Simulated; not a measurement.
# TiTe₂: electron bands

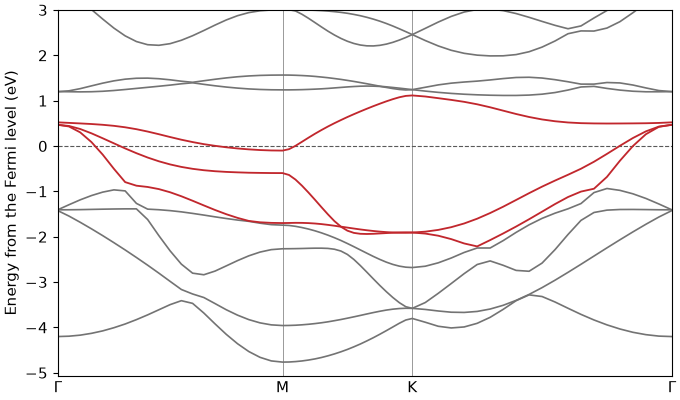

A single layer of TiTe₂ with a hexagonal cell, 3.5 Å from its lowest to its highest nuclei, a = 3.747 Å in the plane. The bands below were computed with PBE (a plane-wave cutoff of 420 eV and 8 × 8 × 1 k-points). Zero is the Fermi level.

There is no gap: three bands pass through the Fermi level on the path. The lowest of them runs from −2.21 eV between K and Γ (about 25 % of the way from K) to 0.47 eV at Γ. Another, higher up, runs from −1.91 eV at K to 0.47 eV at Γ. Spin–orbit coupling is left out.

Run time: 3.2 s on 4 threads of Intel Xeon Platinum 8259CL at 2.50GHz (Skylake/Cascade Lake), shared host (SCF and bands, PBE, TiTe2, 3 atoms, k-mesh 8×8×1, cutoff 420 eV).
